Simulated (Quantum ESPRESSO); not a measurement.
# LiH: infrared lines

LiH in the cubic space group Fm3̄m, with a = 3.909 Å. The modes were computed with LDA in Quantum ESPRESSO, at the computed lattice constants. Each line is drawn with a width of 8 cm⁻¹, chosen for the plot; the lines are those of transverse modes, and the longitudinal ones of polar modes lie higher.

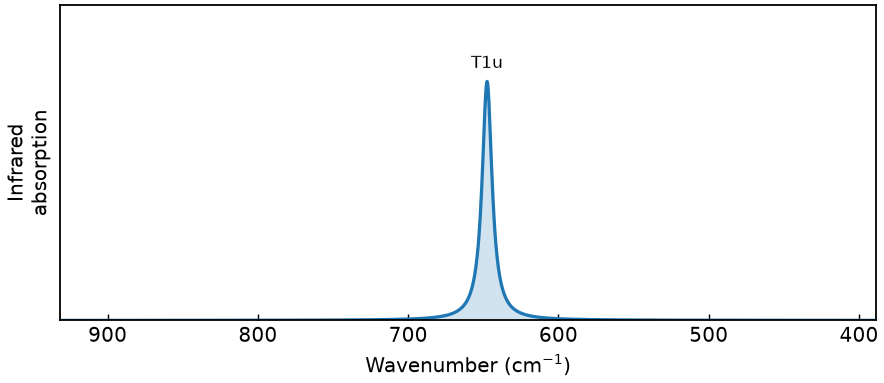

With two atoms in the primitive cell there are 3 optical modes. The two transverse ones lie at 647.5 cm⁻¹; the longitudinal one is lifted by its electric field.

Measured cost of this study's runs, whether or not they are used above (LDA, LiH, 2 atoms, k-mesh 12×12×12, cutoff 74 Ry), on shared hosts:

| program | run | hardware | wall time |
| --- | --- | --- | --- |
| Quantum ESPRESSO's pw.x | SCF | 4 MPI ranks of Arm Neoverse V2 | 1.5 s |
| Quantum ESPRESSO's ph.x | phonons by linear response | 4 MPI ranks of Arm Neoverse V2 | 10 s |
| Quantum ESPRESSO's dynmat.x | zone-centre modes, IR and Raman | 1 thread of Arm Neoverse V2 | 0.45 s |

Each time is that of one step. Some steps read the files of earlier runs, which need not all be listed here.

[This study's Quantum ESPRESSO runs used version 7.5.]
